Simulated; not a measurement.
## Si4H10: single-point calculation

The run: single-point calculation of Si4H10. Method and program: RKS PBE0-D4/def2-TZVPP.

The geometry comes from this level: PBE0-D4/def2-TZVP.

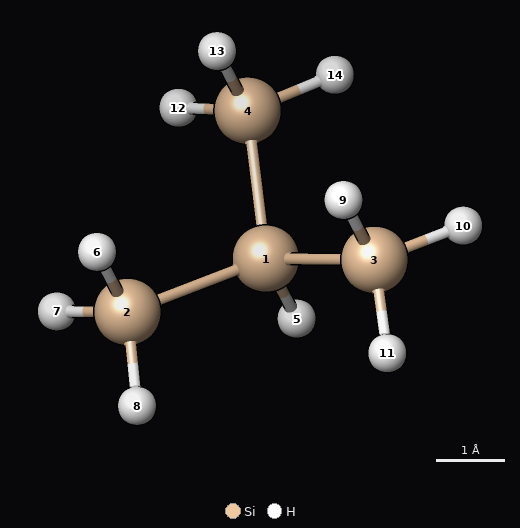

**Figure 1.** The structure (ball-and-stick view, seen at a tilt; atoms are numbered from 1 in the order of the input). Bond lengths as drawn: H–Si 1.49 Å and Si–Si 2.34 Å.

**Input**
```yaml
crystal:
  periodic: [false, false, false]
  atoms:
    - {symbol: Si, position_ang: [-0.677527, -0.209073, -0.717699]}
    - {symbol: Si, position_ang: [1.509227, 0.497966, -1.143199]}
    - {symbol: Si, position_ang: [-0.857243, -0.911171, 1.504373]}
    - {symbol: Si, position_ang: [-1.221235, -1.978069, -2.145247]}
    - {symbol: H, position_ang: [-1.618542, 0.924700, -0.955356]}
    - {symbol: H, position_ang: [2.444006, -0.634904, -0.905261]}
    - {symbol: H, position_ang: [1.654475, 0.945266, -2.554682]}
    - {symbol: H, position_ang: [1.885945, 1.621663, -0.243842]}
    - {symbol: H, position_ang: [0.083471, -2.040087, 1.737661]}
    - {symbol: H, position_ang: [-2.239190, -1.375238, 1.801570]}
    - {symbol: H, position_ang: [-0.512698, 0.194979, 2.437740]}
    - {symbol: H, position_ang: [-1.108905, -1.561717, -3.569145]}
    - {symbol: H, position_ang: [-0.281718, -3.106464, -1.904685]}
    - {symbol: H, position_ang: [-2.608484, -2.453023, -1.893441]}
basis:
  gaussian: {orbitals: def2-TZVPP}
hamiltonian: {xc: pbe0, dispersion: d4}
output: {orbitals: {seedname: orbitals}}
```

Hardware: 5 CPU threads, shared host.

Run as:
```bash
dft run in.yaml --threads 5 --pin off --events-out ev --progress --plain --max-ram 66560MiB --backend cuda --devices 0, --max-vram 37GiB
```

**Output**
```
Functional definition: PBE0
  name "PBE0"
  cite "Adamo & Barone, J. Chem. Phys. 110, 6158 (1999) doi:10.1063/1.478522"
  cite "Perdew, Burke & Ernzerhof, Phys. Rev. Lett. 77, 3865 (1996) doi:10.1103/PhysRevLett.77.3865"
  parent pbe
  parameter a = 0.25
  parameter kappa = 0.804
  parameter beta = 0.06672455060314922
  exchange = (1 - a)*pbe_x(kappa = kappa, mu = beta*pi^2/3) + a*exact_x
  correlation = pbe_c(beta = beta)
1754 factors; their error is unknown
mean field evaluation 1: about -31659.9197 eV, gradient 1.4e1 eV
mean field evaluation 2: about -31660.5274 eV, gradient 6.2e0 eV
mean field evaluation 4: about -31660.6429 eV, gradient 5.2e-1 eV
mean field evaluation 8: about -31660.7040 eV, gradient 2.0e-1 eV
mean field -31660.70399045 eV, -1163.5094112530 hartree, gradient 4.9e-5 eV, S^2 0.000000; 0 other end points of the search recorded, 0 dependent functions left out
reference -31660.70403519 eV, -1163.5094128972 hartree; 33, 33 occupied and 275, 275 virtual orbitals, 1754 factors
Total energy: -31661.02676771 eV, -1163.5212730988 hartree
```

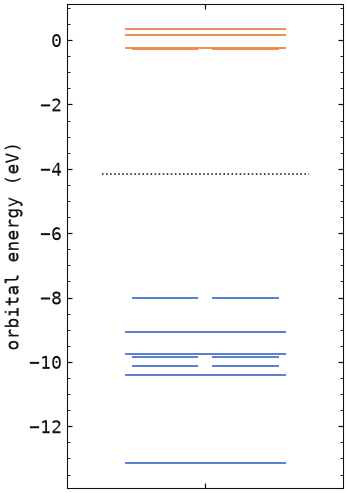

**Figure 2.** Orbital energies near the frontier; the dotted line parts filled from empty levels, and levels within 0.02 eV of each other stand side by side. Highest filled −8.02 eV, lowest empty −0.28 eV, 7.74 eV apart.

**Key numbers**

```tsv
quantity	value
outcome	converged
total energy	−31661.0268 eV
mean-field energy	−31660.7040 eV
dispersion energy	−0.3227 eV
SCF solution under orbital rotations	stable
HOMO	−8.02 eV
LUMO	−0.28 eV
wall time	12 s (CPU time 3.2 s; the host was busy)
peak memory	1.1 GiB
```

Hardware: one NVIDIA H100 GPU, with 5 threads of AMD EPYC 7R13. The machine and GPU were shared, and the program was a development build.
